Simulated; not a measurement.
## RbCaH$_{3}$: single-point calculation

RbCaH$_{3}$ (Amm2, 5 atoms in the cell), computed with DFT LDA, scalar-relativistic, plane waves, PAW, no spin polarisation.

The structure derives from an entry of the Crystallography Open Database. It belongs to a series of runs on one base structure; here: atom 2 (Ca) moved by (-0.600, -0.600) A along x and y. Figures and captions count atoms from 1; the log counts them from 0 in places.

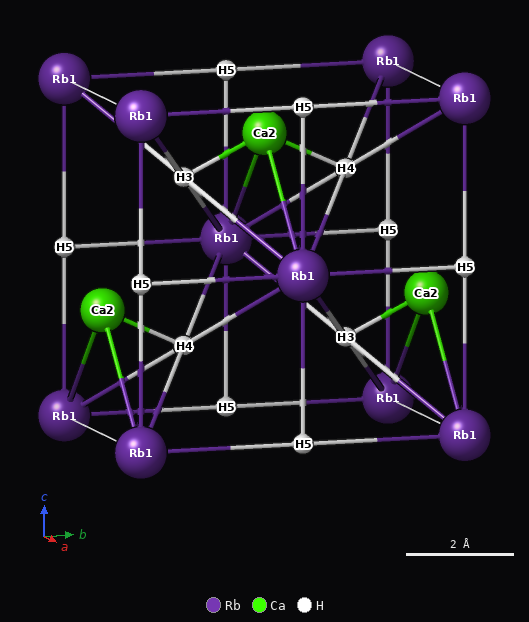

**Figure 1.** The structure as given in the input (ball-and-stick view of the cell 2 times as large as that of the calculation, set on its symmetry axes, seen slightly off an axis; atoms are numbered from 1 in the order of the input). An atom can appear more than once, as a periodic image.

**Input**
```yaml
crystal:
  lattice:
    - [4.547, 0.0, 0.0]
    - [0.0, 4.547, 0.0]
    - [0.0, 0.0, 4.547]
  atoms:
    - { symbol: Rb, position: [0.0, 0.0, 0.0] }
    - { symbol: Ca, position: [0.3680448647, 0.3680448647, 0.5] }
    - { symbol: H, position: [0.0, 0.5, 0.5] }
    - { symbol: H, position: [0.5, 0.0, 0.5] }
    - { symbol: H, position: [0.5, 0.5, 0.0] }
basis:
  ecutwfc: 420
kpoints:
  mp_grid: { grid: [6, 6, 6] }
hamiltonian:
  xc: lda
scf:
  occupations: { method: gaussian, width: 0.05 }
output:
  forces: true
  stress: true
  eigenvalues: true
  write_density: true
  write_potential: true
  elf: true
  volumetric_format: npy
```

Run as:
```bash
dft run input.yaml --threads 1 --pin off --max-ram 2560MiB --backend cpu --events-out ev --progress --plain --runs-dir out
```

**Log**
```
Engine: dft, aarch64-unknown-linux-gnu
Pseudopotentials: kind: paw
Pseudopotential: Rb, paw, valence charge 9, recommended cutoff 420 eV (normal), Rb.paw
Pseudopotential: Ca, paw, valence charge 10, recommended cutoff 420 eV (normal), Ca.paw
Pseudopotential: H, paw, valence charge 1, recommended cutoff 420 eV (normal), H.paw
Functional definition: SPW92
  exchange = slater_x
  correlation = pw_c
Crystal: 5 atoms, lattice volume = 94.010 Å³
Basis set: ecut = 420 eV, 1839 PW (Γ)
Bands: 16, of which v1, the nominal top of the filled ones, is band 11 counted from 1 (10 counted from 0)
Symmetry: 4 space group operations
Space group: Amm2 (ITA 38), of the structure as read, at distance tolerance 4.5e-5 Å
k-points: 52 of 216 (time reversal used)
Non-local potential: Rb, projectors of the file, l = 0: 3, l = 1: 2, l = 2: 2
Non-local potential: Ca, projectors of the file, l = 0: 3, l = 1: 2, l = 2: 2
Non-local potential: H, projectors of the file, l = 0: 2, l = 1: 1
PAW form: soft (Blöchl's): semilocal exchange-correlation on the pseudo side does not see the compensation charge
PAW frozen core: Rb, regenerated for the run's functional, and the local potential with it (the file was generated under x = pbe(κ = 0.804, μ = 0.2195149727645171), c = pbe(β = 0.06672455060314922))
PAW frozen core: Ca, regenerated for the run's functional, and the local potential with it (the file was generated under x = pbe(κ = 0.804, μ = 0.2195149727645171), c = pbe(β = 0.06672455060314922))
PAW one-centre angular grid: Rb, 110 points (default); XC on 64 Gauss nodes
PAW one-centre angular grid: Ca, 110 points (default); XC on 64 Gauss nodes
PAW one-centre angular grid: H, 110 points (default); XC on 64 Gauss nodes
Initial density: superposition of atomic densities (neutral atoms: chi_scale 0, normalization atom), corrected by the library's trained network
Initial wavefunctions: pseudopotential atomic-orbital guess
Functional: x = slater, c = lda
SCF iter   1: F=—  HF=-4990.451892 eV  |F-HF|=—  |Δ(HF+E_count)|=         —  Δρ=1.04e-2  dr2=8.90e-2  ethr=1.77e-3  ⟨swp⟩=7.3  Hψ=5482  notcnv=0
preconditioner: auto → Resta (q_TF=auto, 2.142 Å⁻¹)  ε∞=2.7  [insulator: Δε(μ)=2.471 eV  Ē_g=10.157 eV  σ=0.050 eV  W_gap=1.00  n_scr=18 (ndim 8)  ℏωp=13.3 eV  f_vac=0.000  D(μ)=0.00/eV (n_scr^D=0)  ε∞_Penn≈2.7]
SCF iter   2: F=—  HF=-4990.427553 eV  |F-HF|=—  |Δ(HF+E_count)|=   2.43e-2  Δρ=4.08e-3  dr2=1.42e-2  ethr=4.05e-4  ⟨swp⟩=1.4  Hψ=1282  notcnv=0
SCF iter   3: F=—  HF=-4990.423317 eV  |F-HF|=—  |Δ(HF+E_count)|=   4.24e-3  Δρ=5.17e-4  dr2=2.12e-4  ethr=6.44e-5  ⟨swp⟩=2.0  Hψ=936  notcnv=0  defer=13
SCF iter   4: F=—  HF=-4990.423370 eV  |F-HF|=—  |Δ(HF+E_count)|=   5.31e-5  Δρ=1.09e-4  dr2=8.41e-6  ethr=9.65e-7  ⟨swp⟩=2.6  Hψ=1151  notcnv=0  defer=13
SCF iter   5: F=—  HF=-4990.423376 eV  |F-HF|=—  |Δ(HF+E_count)|=   5.35e-6  Δρ=2.25e-5  dr2=3.83e-7  ethr=3.82e-8  ⟨swp⟩=2.2  Hψ=1067  notcnv=0  defer=13
SCF iter   6: F=-4990.423376 eV  HF=-4990.423376 eV  |F-HF|=1.94e-9  |Δ(HF+E_count)|=   1.51e-7  Δρ=5.43e-6  dr2=2.87e-8  ethr=4.55e-10  ⟨swp⟩=13.8  Hψ=6520  notcnv=0
SCF 1 converged in 6 iterations: F = -4990.423376 eV  dr2 = 2.87e-8
  greatest PAW one-centre occupation: 0.996 electrons in one spin orbital (limit 2), on the Ca atom at site 1 (counted from 0), in its partial waves of l = 0
SCF converged after 6 iterations
Free energy (F): -4990.423376 eV
Harris-Foulkes:  -4990.423376 eV  (|F-HF|=1.94e-9)
Internal energy: -4990.423376 eV  (E = F + TS)
E sigma→0 (E₀):  -4990.423376 eV
Fermi energy:    3.566436 eV
--- Per-component energies (eV) ---
  E_band       = -264.875842
  E_kinetic    = 512.134721
  E_local      = -1476.965979  (includes V_loc(G=0)·N_el)
  E_nonlocal   = 248.808691
  E_hartree    = 449.890341
  E_xc         = -290.749609
  E_vxc        = -340.952302  (∫ρ·V_xc dr)
  E_paw        = -3341.332615  (= ΣΔE_a)
  E_vpaw       = -107.675568  (= ΣTr[D̂ρ^β])
  E_aug_tail   = -0.003335  (compensation charges beyond the density's cutoff)
  E_ewald      = -1092.760015
  E_core_change = 0.554425  (= ΣΔE_core)
  E_smearing   = -0.000000  (= −TS)
  E_closure    = 0.000000  (closes the sum)
  Σ components = -4990.423376   (vs F -4990.423376, Δ=0.00e0)
--- Forces (eV/Å), atoms counted from 1 ---
  atom   1  Rb    -0.54403561    -0.54403561     0.00000000
  atom   2  Ca     3.07241508     3.07241508     0.00000000
  atom   3  H     -2.64551628     0.51343745     0.00000000
  atom   4  H      0.51343745    -2.64551628     0.00000000
  atom   5  H     -0.39629503    -0.39629503     0.00000000
  max |Σ_I F_I| component: 5.61e-6 eV/Å
--- Stress (GPa, compression-positive) ---
        4.288058      -4.936218       0.000000
       -4.936218       4.288058       0.000000
        0.000000       0.000000      -2.368997
  P = ⅓ Tr σ = 2.0690 GPa (20.690 kbar)
--- Band table (eV; the first three rows and the last of 52) ---
  k-point 0: bands = ["-36.2017", "-23.8424", "-17.5758", "-17.5444", "-17.5239", "-7.9554", "-7.9198", "-7.8120", "-0.8135", "1.7946", "1.9940", "6.9314", "7.3803", "7.5132", "7.7791", "8.3283"]
  k-point 1: bands = ["-36.2015", "-23.8412", "-17.5763", "-17.5440", "-17.5288", "-8.0040", "-7.9164", "-7.8075", "-0.5984", "1.7430", "2.0504", "7.0144", "7.0394", "7.2258", "7.6829", "8.2507"]
  k-point 2: bands = ["-36.2010", "-23.8386", "-17.5770", "-17.5432", "-17.5387", "-8.0978", "-7.9099", "-7.7985", "-0.0514", "1.4949", "2.1736", "6.4038", "6.9019", "7.1499", "7.3063", "7.8482"]
  k-point 51: bands = ["-36.1991", "-23.8249", "-17.5997", "-17.5680", "-17.5439", "-8.0759", "-8.0349", "-7.9311", "1.4391", "1.6706", "1.8041", "6.0137", "6.4199", "6.6182", "7.3221", "7.9010"]
```

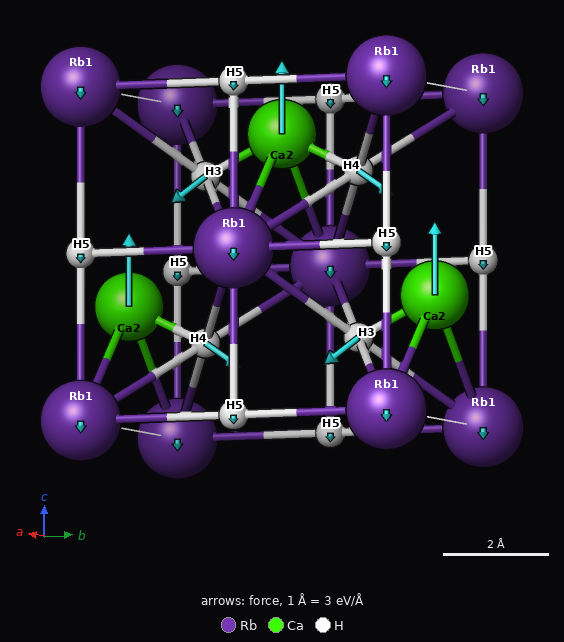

**Figure 2.** Forces on the atoms as teal arrows (ball-and-stick view of the cell 2 times as large as that of the calculation, set on its symmetry axes, seen at an oblique angle; atoms are numbered from 1 in the order of the input). The largest act on Ca2 (4.35 eV/Å); H3, H4 (2.69 eV/Å). The geometry is not a stationary point of this energy.

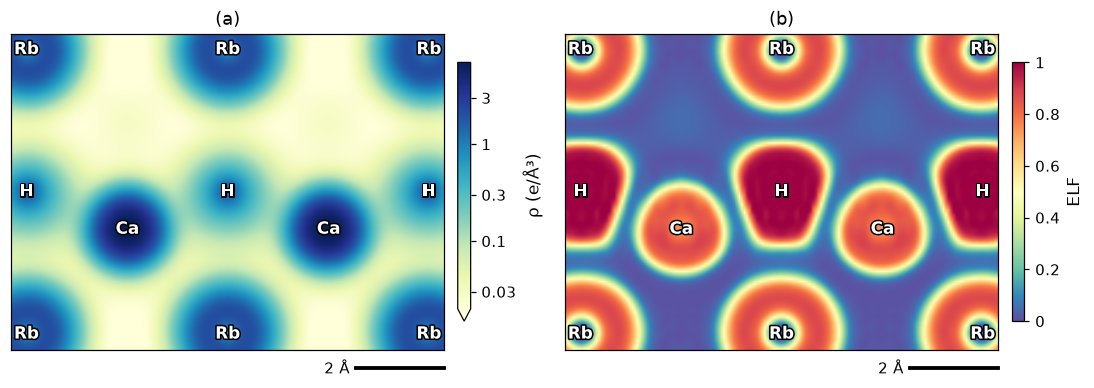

**Figure 3.** (a) valence pseudo-density; (b) electron localisation function on the (010) plane of the conventional cell. The section cuts through Rb, Ca and H sites. Rb–Ca (3.28 Å): the density is about 0.05 e/Å³ at the midpoint; the ELF is about 0 at the midpoint. Away from the nuclei the density in this plane falls to 0.009 e/Å³ at its lowest. The strong features right at Rb and Ca lie inside the PAW spheres (semicore, d or f shells) and say nothing about bonding. The fields are those of the smooth PAW valence density.

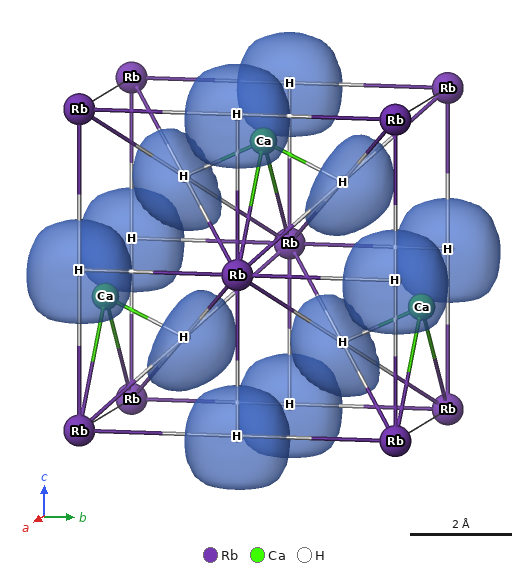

**Figure 4.** Isosurface of the ELF at 0.85 (blue), seen slightly off an axis. Core shells and regions of very low density are left out. Sticks mark near contacts. The outline is the cell set on symmetry axes. Along the contacts the grid gives the following. Ca–H (1.78 Å): the ELF climbs to about 1 towards the hydrogen, as it does in any bond to H.

**Key numbers**

```json
{"quantity": "outcome", "value": "converged"}
{"quantity": "space group (tolerance 0.01 Å)", "value": "Amm2 (38)"}
{"quantity": "electrons treated", "value": "22"}
{"quantity": "free energy", "value": "−4990.4234 eV"}
{"quantity": "Fermi energy", "value": "3.566 eV"}
{"quantity": "gap on the k-point mesh", "value": "2.65 eV"}
{"quantity": "pressure", "value": "2.07 GPa"}
{"quantity": "largest force (length of the vector)", "value": "4.345 eV/Å"}
{"quantity": "hardware", "value": "1 thread of Arm Neoverse N1, 24 GiB of memory available, shared host"}
{"quantity": "wall time", "value": "16 s"}
{"quantity": "peak memory", "value": "0.37 GiB"}
```
